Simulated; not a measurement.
# CdF2: the cost of one run

Computed with an electronic-structure code (DFT r2SCAN, scalar-relativistic, plane waves, PAW, unless a step's input says otherwise).

## Step 1: The system as given

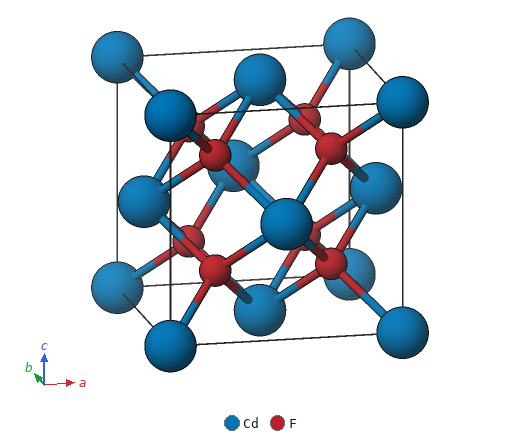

The starting structure, seen slightly off an axis (cadmium blue, fluorine red). Atoms on the faces are drawn again on the opposite ones. The cell drawn here is the conventional one.

As a file:

```cif
data_structure
_symmetry_space_group_name_H-M 'P 1'
_symmetry_Int_Tables_number 1
_cell_length_a 3.8099
_cell_length_b 3.8099
_cell_length_c 3.8099
_cell_angle_alpha 60.000
_cell_angle_beta 60.000
_cell_angle_gamma 60.000
_cell_volume 39.10
loop_
_atom_site_label
_atom_site_type_symbol
_atom_site_fract_x
_atom_site_fract_y
_atom_site_fract_z
_atom_site_occupancy
Cd1 Cd 0.00000 0.00000 0.00000 1
F1 F 0.25000 0.25000 0.25000 1
F2 F 0.75000 0.75000 0.75000 1
```

The structure comes from the Crystallography Open Database.

## Step 2: A first look at the start

Contents of input.yaml:

```yaml
crystal:
  lattice:
    - [0.0, 2.694, 2.694]
    - [2.694, 0.0, 2.694]
    - [2.694, 2.694, 0.0]
  atoms:
    - { symbol: Cd, position: [0.0, 0.0, 0.0] }
    - { symbol: F, position: [0.25, 0.25, 0.25] }
    - { symbol: F, position: [0.75, 0.75, 0.75] }
basis:
  ecutwfc: 500
kpoints:
  mp_grid: { grid: [6, 6, 6] }
hamiltonian:
  xc: r2scan
scf:
  occupations: { method: gaussian, width: 0.1 }
output:
  forces: true
  stress: true
  eigenvalues: true
```

Command:

```bash
> dft run input.yaml --threads 1 --pin off --max-ram 1228MiB --backend cpu --events-out ev --progress --plain --runs-dir out
```

**Question.** How long does this run take on 1 thread of an Arm CPU, shared host, and how much memory does it need?

About 2.8 s, with a peak of 0.39 GiB.
